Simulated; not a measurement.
# Molecular dynamics, with input and output: CH$_{5}$BFGaO (part 1 of 2)

- system: CH$_{5}$BFGaO, SMILES CO[B](F)[GaH2]
- method: UKS revPBE-d3bj/6-31G*

The geometry comes from this level: PBE0-D4/def2-TZVP. Figures and captions count atoms from 1; the log counts them from 0 in places.

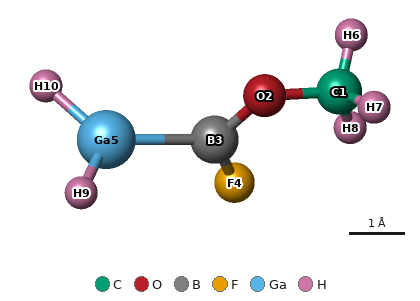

The structure as given in the input (ball-and-stick view, seen at a tilt; atoms are numbered from 1 in the order of the input). Sticks mark near contacts. Bond lengths as drawn: B–F 1.34 Å, B–Ga 2.10 Å, B–O 1.34 Å, C–H 1.09 Å, C–O 1.42 Å and Ga–H 1.57 Å.

**Input file**
```yaml
crystal:
  periodic: [false, false, false]
  atoms:
    - {symbol: C, position_ang: [-0.772893, -1.722018, 0.484671]}
    - {symbol: O, position_ang: [-0.191482, -0.427495, 0.580324]}
    - {symbol: B, position_ang: [0.145551, 0.317994, -0.486900]}
    - {symbol: F, position_ang: [-0.067573, -0.164154, -1.720930]}
    - {symbol: Ga, position_ang: [0.995289, 2.219335, -0.180938]}
    - {symbol: H, position_ang: [-0.128094, -2.428380, 1.009204]}
    - {symbol: H, position_ang: [-1.747296, -1.699705, 0.974709]}
    - {symbol: H, position_ang: [-0.892969, -2.037361, -0.552370]}
    - {symbol: H, position_ang: [0.108426, 3.514429, -0.053949]}
    - {symbol: H, position_ang: [2.551034, 2.427345, -0.053812]}
basis:
  gaussian: {orbitals: "6-31G*"}
magnetization: {spin_polarized: true, initial_magnetization: 0}
hamiltonian: {xc: {name: revPBE}, dispersion: d3bj}
md: {timestep: 1 fs, n_steps: 30, ensemble: nve, temperature: 1500, initial_velocities: maxwell_boltzmann, seed: 36}
```

Machine: 4 threads of Arm Neoverse V1, 23 GiB of memory available, shared host.

Command:
```bash
dft run in.yaml --threads 4 --pin off --events-out ev --progress --plain --max-ram 10444MiB
```

**Output**
```
Functional definition: revPBE
  name "revPBE"
  cite "Zhang & Yang, Phys. Rev. Lett. 80, 890 (1998) doi:10.1103/PhysRevLett.80.890"
  cite "Perdew, Burke & Ernzerhof, Phys. Rev. Lett. 77, 3865 (1996) doi:10.1103/PhysRevLett.77.3865"
  parameter kappa = 1.245
  parameter beta = 0.06672455060314922
  exchange = pbe_x(kappa = kappa, mu = beta*pi^2/3)
  correlation = pbe_c(beta = beta)
1187 factors; their error is unknown
mean field evaluation 1: about -58919.6463 eV, gradient 3.9e1 eV
mean field evaluation 2: about -58893.3406 eV, gradient 9.0e1 eV
mean field evaluation 4: about -58924.8344 eV, gradient 8.0e0 eV
mean field evaluation 8: about -58925.0379 eV, gradient 1.7e-1 eV
mean field evaluation 16: about -58924.9836 eV, gradient 5.0e-5 eV
mean field -58924.98363629 eV, -2165.4532078452 hartree, gradient 5.0e-5 eV, S^2 0.000000; 0 other end points of the search recorded, 0 dependent functions left out
the calculation of the forces begins
reference -58924.98369931 eV, -2165.4532101611 hartree; 32, 32 occupied and 73, 73 virtual orbitals, 1187 factors
md step     0: t =     0.00 fs  T =  1500.0 K  F+E_penalty+E_count = -58925.36516980 eV  E_kin = 1.551120 eV  conserved = -58923.81404981 eV  (29 SCF iters)
these checks for a lower state are left out or cut short: starts, cluster_reference, orbital_swaps, neighbouring_geometries, increment
1187 factors; their error is unknown
mean field -58924.86785393 eV, -2165.4489529218 hartree, gradient 1.1e-5 eV, S^2 0.000000; 0 other end points of the search recorded, 0 dependent functions left out
the calculation of the forces begins
reference -58924.86791702 eV, -2165.4489552406 hartree; 32, 32 occupied and 73, 73 virtual orbitals, 1187 factors
md step     1: t =     1.00 fs  T =  1392.5 K  F+E_penalty+E_count = -58925.24913583 eV  E_kin = 1.439974 eV  conserved = -58923.80916136 eV  (31 SCF iters, 5 dispersion substeps)
[... from here on the SCF iterations and repeated set-up lines of each step are left out, up to the last step ...]
md step     2: t =     2.00 fs  T =  1169.9 K  F+E_penalty+E_count = -58925.01095089 eV  E_kin = 1.209799 eV  conserved = -58923.80115230 eV  (31 SCF iters, 5 dispersion substeps)
md step     3: t =     3.00 fs  T =   941.8 K  F+E_penalty+E_count = -58924.77058969 eV  E_kin = 0.973892 eV  conserved = -58923.79669761 eV  (31 SCF iters, 5 dispersion substeps)
md step     4: t =     4.00 fs  T =   778.9 K  F+E_penalty+E_count = -58924.60090378 eV  E_kin = 0.805407 eV  conserved = -58923.79549690 eV  (30 SCF iters, 5 dispersion substeps)
md step     5: t =     5.00 fs  T =   702.3 K  F+E_penalty+E_count = -58924.52232169 eV  E_kin = 0.726219 eV  conserved = -58923.79610310 eV  (30 SCF iters, 5 dispersion substeps)
md step     6: t =     6.00 fs  T =   703.2 K  F+E_penalty+E_count = -58924.52501310 eV  E_kin = 0.727207 eV  conserved = -58923.79780632 eV  (31 SCF iters, 5 dispersion substeps)
md step     7: t =     7.00 fs  T =   761.5 K  F+E_penalty+E_count = -58924.58573768 eV  E_kin = 0.787439 eV  conserved = -58923.79829850 eV  (32 SCF iters, 5 dispersion substeps)
md step     8: t =     8.00 fs  T =   872.0 K  F+E_penalty+E_count = -58924.69927798 eV  E_kin = 0.901763 eV  conserved = -58923.79751468 eV  (31 SCF iters, 5 dispersion substeps)
md step     9: t =     9.00 fs  T =  1031.7 K  F+E_penalty+E_count = -58924.86888345 eV  E_kin = 1.066905 eV  conserved = -58923.80197838 eV  (32 SCF iters, 5 dispersion substeps)
md step    10: t =    10.00 fs  T =  1174.9 K  F+E_penalty+E_count = -58925.02448998 eV  E_kin = 1.214893 eV  conserved = -58923.80959730 eV  (32 SCF iters, 5 dispersion substeps)
md step    11: t =    11.00 fs  T =  1206.5 K  F+E_penalty+E_count = -58925.05770212 eV  E_kin = 1.247625 eV  conserved = -58923.81007740 eV  (31 SCF iters, 5 dispersion substeps)
md step    12: t =    12.00 fs  T =  1112.1 K  F+E_penalty+E_count = -58924.95482958 eV  E_kin = 1.149971 eV  conserved = -58923.80485862 eV  (32 SCF iters, 5 dispersion substeps)
md step    13: t =    13.00 fs  T =   953.5 K  F+E_penalty+E_count = -58924.78642783 eV  E_kin = 0.986013 eV  conserved = -58923.80041457 eV  (31 SCF iters, 5 dispersion substeps)
md step    14: t =    14.00 fs  T =   793.7 K  F+E_penalty+E_count = -58924.61911158 eV  E_kin = 0.820780 eV  conserved = -58923.79833112 eV  (31 SCF iters, 5 dispersion substeps)
md step    15: t =    15.00 fs  T =   667.6 K  F+E_penalty+E_count = -58924.48738112 eV  E_kin = 0.690365 eV  conserved = -58923.79701584 eV  (32 SCF iters, 5 dispersion substeps)
md step    16: t =    16.00 fs  T =   594.7 K  F+E_penalty+E_count = -58924.41140311 eV  E_kin = 0.614995 eV  conserved = -58923.79640843 eV  (32 SCF iters, 5 dispersion substeps)
md step    17: t =    17.00 fs  T =   581.3 K  F+E_penalty+E_count = -58924.39879485 eV  E_kin = 0.601134 eV  conserved = -58923.79766083 eV  (31 SCF iters, 5 dispersion substeps)
md step    18: t =    18.00 fs  T =   610.9 K  F+E_penalty+E_count = -58924.43169264 eV  E_kin = 0.631714 eV  conserved = -58923.79997892 eV  (33 SCF iters, 5 dispersion substeps)
md step    19: t =    19.00 fs  T =   659.1 K  F+E_penalty+E_count = -58924.48148903 eV  E_kin = 0.681530 eV  conserved = -58923.79995876 eV  (33 SCF iters, 5 dispersion substeps)
md step    20: t =    20.00 fs  T =   730.6 K  F+E_penalty+E_count = -58924.55343518 eV  E_kin = 0.755524 eV  conserved = -58923.79791069 eV  (32 SCF iters, 5 dispersion substeps)
md step    21: t =    21.00 fs  T =   842.4 K  F+E_penalty+E_count = -58924.67216078 eV  E_kin = 0.871133 eV  conserved = -58923.80102736 eV  (32 SCF iters, 5 dispersion substeps)
md step    22: t =    22.00 fs  T =   950.4 K  F+E_penalty+E_count = -58924.79024432 eV  E_kin = 0.982803 eV  conserved = -58923.80744147 eV  (32 SCF iters, 5 dispersion substeps)
md step    23: t =    23.00 fs  T =   974.1 K  F+E_penalty+E_count = -58924.81610478 eV  E_kin = 1.007314 eV  conserved = -58923.80879042 eV  (30 SCF iters, 5 dispersion substeps)
md step    24: t =    24.00 fs  T =   890.1 K  F+E_penalty+E_count = -58924.72605083 eV  E_kin = 0.920420 eV  conserved = -58923.80563114 eV  (32 SCF iters, 5 dispersion substeps)
md step    25: t =    25.00 fs  T =   739.3 K  F+E_penalty+E_count = -58924.56603831 eV  E_kin = 0.764538 eV  conserved = -58923.80150020 eV  (33 SCF iters, 5 dispersion substeps)
md step    26: t =    26.00 fs  T =   583.1 K  F+E_penalty+E_count = -58924.40080199 eV  E_kin = 0.602962 eV  conserved = -58923.79783964 eV  (33 SCF iters, 5 dispersion substeps)
md step    27: t =    27.00 fs  T =   474.0 K  F+E_penalty+E_count = -58924.28628620 eV  E_kin = 0.490154 eV  conserved = -58923.79613185 eV  (31 SCF iters, 5 dispersion substeps)
md step    28: t =    28.00 fs  T =   434.6 K  F+E_penalty+E_count = -58924.24698469 eV  E_kin = 0.449394 eV  conserved = -58923.79759033 eV  (33 SCF iters, 5 dispersion substeps)
md step    29: t =    29.00 fs  T =   446.7 K  F+E_penalty+E_count = -58924.26220499 eV  E_kin = 0.461928 eV  conserved = -58923.80027724 eV  (32 SCF iters, 5 dispersion substeps)
these checks for a lower state are left out or cut short: starts, cluster_reference, orbital_swaps, neighbouring_geometries, increment
1187 factors; their error is unknown
mean field -58923.94522337 eV, -2165.4150468743 hartree, gradient 1.5e-5 eV, S^2 0.000000; 0 other end points of the search recorded, 0 dependent functions left out
the calculation of the forces begins
reference -58923.94528752 eV, -2165.4150492316 hartree; 32, 32 occupied and 73, 73 virtual orbitals, 1187 factors
1187 factors; their error is unknown
mean field evaluation 256: about -58923.9946 eV, gradient 1.6e0 eV
mean field -58923.94522337 eV, -2165.4150468743 hartree, gradient 1.5e-5 eV, S^2 0.000000; 1 other end points of the search recorded, 0 dependent functions left out
the calculation of the forces begins
reference -58923.94528752 eV, -2165.4150492316 hartree; 32, 32 occupied and 73, 73 virtual orbitals, 1187 factors
md step    30: t =    30.00 fs  T =   483.5 K  F+E_penalty+E_count = -58924.29931212 eV  E_kin = 0.500018 eV  conserved = -58923.79929417 eV  (33 SCF iters, 5 dispersion substeps)
```

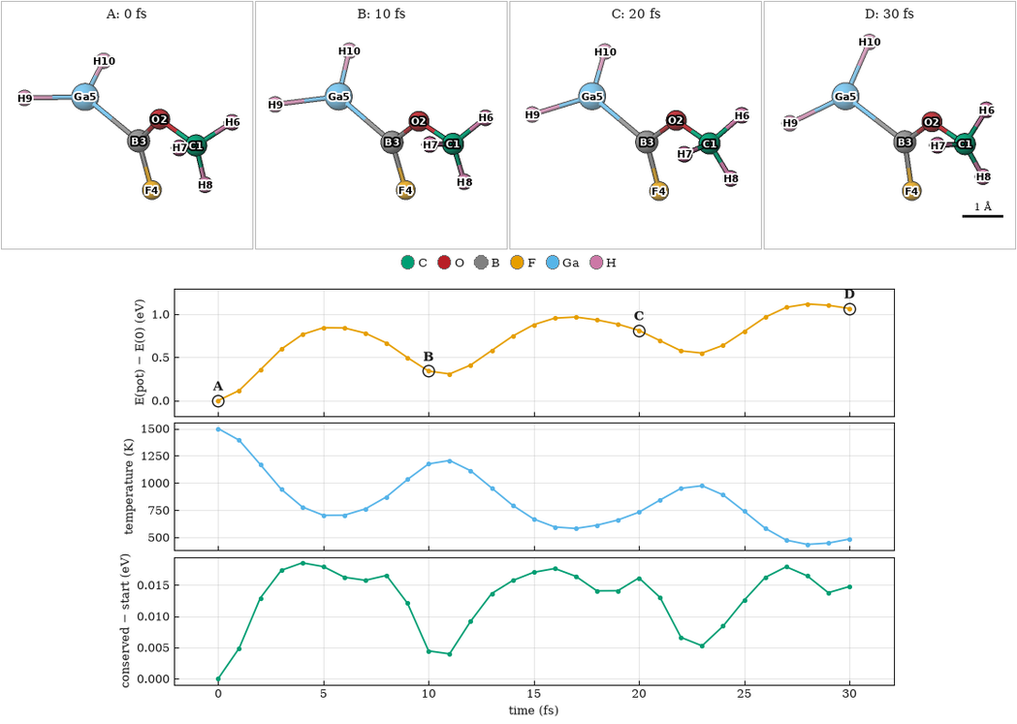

Frames of the molecular dynamics (ball-and-stick, seen at a tilt) above the curves, on which the letters mark them. The trajectory kept here has 31 frames over 30 fs. The temperature starts at 1500 K, ranges from 435 to 1500 K and averages 666 K over the second half. The potential energy ends 1.066 eV above its first value. The conserved quantity stays within 0.019 eV. After an unweighted best fit of the last frame on the first, the root-mean-square displacement is 0.33 Å, and F4 has moved furthest (0.58 Å).

```
Total energy: -58924.29937627 eV, -2165.4280617533 hartree
Atom 0 at    -0.943504    -1.990493     0.674653 Å, force     0.036475     3.582823     3.014792 eV/Å
Atom 1 at    -0.156651    -0.693655     0.535273 Å, force    -0.223426     0.505435    -0.073263 eV/Å
Atom 2 at     0.112837     0.220450    -0.483913 Å, force     0.120894    -0.154495     0.988047 eV/Å
Atom 3 at    -0.065272    -0.029969    -1.809056 Å, force    -0.226626    -0.371697     0.149393 eV/Å
Atom 4 at     1.027110     2.311913    -0.191797 Å, force     0.526905    -1.580670     0.327028 eV/Å
Atom 5 at    -0.578053    -2.448481     1.617772 Å, force     1.061443    -0.631889    -0.959489 eV/Å
Atom 6 at    -1.933103    -1.693171     1.163026 Å, force     0.214078    -0.158470    -1.846253 eV/Å
Atom 7 at    -0.840435    -2.429828    -0.269648 Å, force    -0.547584    -1.615761    -1.263023 eV/Å
Atom 8 at     0.219403     3.518135    -0.847220 Å, force     0.161942     0.187940     0.137959 eV/Å
Atom 9 at     2.609818     2.366680     0.491208 Å, force    -1.124101     0.236784    -0.475190 eV/Å
Dipole moment:    -0.325802    -0.424257     0.174951 e Å
```

**Trajectory as extended XYZ (Å, eV, eV/Å), 31 frames, from step=0 to step=30**
```
10
Properties=species:S:1:pos:R:3:forces:R:3 step=0 time_fs=0.0 energy=-58925.36517 temperature=1500.0
C    -0.7729   -1.7220    0.4847   -0.1087  -0.2443  -0.0887
O    -0.1915   -0.4275    0.5803    0.1156   0.2625   0.8765
B     0.1456    0.3180   -0.4869    0.2448   0.5442  -0.0499
F    -0.0676   -0.1642   -1.7209   -0.0829  -0.1902  -0.8039
Ga    0.9953    2.2193   -0.1809   -0.1009  -0.2249  -0.0002
H    -0.1281   -2.4284    1.0092    0.2288  -0.2711   0.1981
H    -1.7473   -1.6997    0.9747   -0.3608  -0.0064   0.1851
H    -0.8930   -2.0374   -0.5524   -0.0568  -0.1418  -0.3523
H     0.1084    3.5144   -0.0539   -0.1216   0.2182   0.0177
H     2.5510    2.4273   -0.0538    0.2426   0.0537   0.0176
10
Properties=species:S:1:pos:R:3:forces:R:3 step=1 time_fs=1.0 energy=-58925.24914 temperature=1392.5
C    -0.7779   -1.7308    0.4942    0.3829  -0.2370  -1.3236
O    -0.1921   -0.4441    0.5718    0.3101   0.5694   1.1818
B     0.1327    0.3134   -0.4877    0.4322   0.7432   0.1707
F    -0.0652   -0.1593   -1.7214   -0.1587  -0.2833  -1.0567
Ga    0.9979    2.2228   -0.1812   -0.8060  -0.2184  -0.0449
H    -0.1786   -2.4270    1.0736    0.6481  -0.4679  -0.0705
H    -1.7070   -1.6925    1.0222   -1.3428   0.0658   0.1290
H    -0.8671   -2.0071   -0.5943   -0.2113  -0.3133   0.9443
H     0.1131    3.5400   -0.0794   -0.0603   0.0488   0.0004
H     2.5100    2.4523   -0.0393    0.8057   0.0926   0.0693
10
Properties=species:S:1:pos:R:3:forces:R:3 step=2 time_fs=2.0 energy=-58925.01095 temperature=1169.9
C    -0.7827   -1.7398    0.5027    0.6574  -0.3020  -1.8414
O    -0.1925   -0.4603    0.5640    0.5027   0.8619   1.4216
B     0.1203    0.3094   -0.4883    0.5985   0.8950   0.3803
F    -0.0629   -0.1546   -1.7224   -0.2248  -0.3618  -1.2670
Ga    1.0005    2.2262   -0.1815   -1.4497  -0.2056  -0.0992
H    -0.2229   -2.4301    1.1372    0.8808  -0.4670  -0.4591
H    -1.6795   -1.6847    1.0710   -1.8624   0.1388  -0.0812
H    -0.8433   -1.9799   -0.6273   -0.4135  -0.5773   1.8297
H     0.1172    3.5661   -0.1048    0.0018  -0.1215  -0.0124
H     2.4766    2.4781   -0.0242    1.3093   0.1395   0.1288
10
Properties=species:S:1:pos:R:3:forces:R:3 step=3 time_fs=3.0 energy=-58924.77059 temperature=941.8
C    -0.7869   -1.7491    0.5098    0.5011  -0.3902  -1.4830
O    -0.1927   -0.4760    0.5570    0.6790   1.1319   1.5955
B     0.1084    0.3063   -0.4886    0.7423   0.9874   0.5546
F    -0.0606   -0.1501   -1.7240   -0.2799  -0.4183  -1.4151
Ga    1.0028    2.2295   -0.1819   -1.8854  -0.1758  -0.1462
H    -0.2587   -2.4376    1.1965    0.9357  -0.3046  -0.9276
H    -1.6698   -1.6755    1.1189   -1.7480   0.1547  -0.5589
H    -0.8235   -1.9582   -0.6427   -0.6156  -0.8781   2.2227
H     0.1214    3.5910   -0.1303    0.0568  -0.2743  -0.0199
H     2.4558    2.5052   -0.0078    1.6139   0.1674   0.1778
10
Properties=species:S:1:pos:R:3:forces:R:3 step=4 time_fs=4.0 energy=-58924.60090 temperature=778.9
C    -0.7906   -1.7586    0.5156    0.0520  -0.4195  -0.5152
O    -0.1924   -0.4911    0.5510    0.8254   1.3730   1.7100
B     0.0971    0.3040   -0.4884    0.8616   1.0097   0.6704
F    -0.0586   -0.1457   -1.7264   -0.3224  -0.4439  -1.4851
Ga    1.0049    2.2329   -0.1822   -2.0072  -0.1094  -0.1649
H    -0.2856   -2.4481    1.2469    0.8778  -0.0806  -1.3689
H    -1.6769   -1.6649    1.1615   -1.2219   0.0915  -1.1769
H    -0.8095   -1.9449   -0.6368   -0.7844  -1.1692   2.1575
H     0.1261    3.6133   -0.1560    0.1003  -0.3976  -0.0223
H     2.4504    2.5340    0.0103    1.6187   0.1460   0.1955
10
Properties=species:S:1:pos:R:3:forces:R:3 step=5 time_fs=5.0 energy=-58924.52232 temperature=702.3
C    -0.7944   -1.7685    0.5210   -0.4348  -0.3361   0.7197
O    -0.1916   -0.5053    0.5461    0.9313   1.5740   1.7665
B     0.0867    0.3026   -0.4876    0.9549   0.9566   0.7123
F    -0.0567   -0.1416   -1.7295   -0.3512  -0.4324  -1.4688
Ga    1.0067    2.2362   -0.1826   -1.8172   0.0006  -0.1440
H    -0.3041   -2.4594    1.2842    0.7707   0.1167  -1.6775
H    -1.6957   -1.6533    1.1929   -0.6100  -0.0282  -1.7047
H    -0.8031   -1.9428   -0.6103   -0.9030  -1.4281   1.6465
H     0.1317    3.6318   -0.1820    0.1300  -0.4851  -0.0207
H     2.4606    2.5642    0.0303    1.3292   0.0620   0.1706
10
Properties=species:S:1:pos:R:3:forces:R:3 step=6 time_fs=6.0 energy=-58924.52501 temperature=703.2
C    -0.7985   -1.7787    0.5270   -0.8202  -0.1164   2.0305
O    -0.1903   -0.5186    0.5422    0.9886   1.7151   1.7570
B     0.0771    0.3021   -0.4862    1.0219   0.8307   0.6772
F    -0.0550   -0.1378   -1.7333   -0.3672  -0.3832  -1.3674
Ga    1.0082    2.2395   -0.1829   -1.4198   0.1364  -0.0885
H    -0.3153   -2.4695    1.3055    0.6582   0.2359  -1.7858
H    -1.7203   -1.6421    1.2079   -0.0972  -0.1680  -2.0024
H    -0.8053   -1.9544   -0.5681   -0.9616  -1.6455   0.6868
H     0.1386    3.6456   -0.2081    0.1444  -0.5343  -0.0164
H     2.4834    2.5949    0.0518    0.8529  -0.0708   0.1091
10
Properties=species:S:1:pos:R:3:forces:R:3 step=7 time_fs=7.0 energy=-58924.58574 temperature=761.5
C    -0.8033   -1.7890    0.5346   -1.0754   0.2437   3.2074
O    -0.1884   -0.5308    0.5393    0.9883   1.7703   1.6698
B     0.0684    0.3023   -0.4841    1.0648   0.6446   0.5743
F    -0.0534   -0.1341   -1.7379   -0.3728  -0.3020  -1.1913
Ga    1.0095    2.2429   -0.1833   -0.9495   0.2648  -0.0150
H    -0.3201   -2.4774    1.3096    0.5737   0.2490  -1.6563
H    -1.7458   -1.6324    1.2038    0.2590  -0.2976  -2.0358
H    -0.8167   -1.9817   -0.5192   -0.9572  -1.8057  -0.5703
H     0.1469    3.6543   -0.2344    0.1421  -0.5442  -0.0110
H     2.5144    2.6250    0.0745    0.3271  -0.2230   0.0280
10
Properties=species:S:1:pos:R:3:forces:R:3 step=8 time_fs=8.0 energy=-58924.69928 temperature=872.0
C    -0.8089   -1.7990    0.5448   -1.2076   0.6734   3.6997
O    -0.1859   -0.5420    0.5375    0.9235   1.7207   1.5037
B     0.0606    0.3031   -0.4816    1.0889   0.4196   0.4191
F    -0.0521   -0.1306   -1.7430   -0.3708  -0.1978  -0.9565
Ga    1.0108    2.2462   -0.1837   -0.5060   0.3545   0.0604
H    -0.3194   -2.4829    1.2979    0.5472   0.1366  -1.2708
H    -1.7689   -1.6257    1.1801    0.4380  -0.3915  -1.8096
H    -0.8372   -2.0263   -0.4758   -0.8882  -1.8340  -1.5848
H     0.1565    3.6578   -0.2608    0.1220  -0.5151  -0.0065
H     2.5486    2.6529    0.0974   -0.1470  -0.3666  -0.0548
```

Cost: the run behind this (10 atoms in its input) needed 62 s of wall time on 4 threads of Arm Neoverse V1. The machine was shared, and the program was a development build.
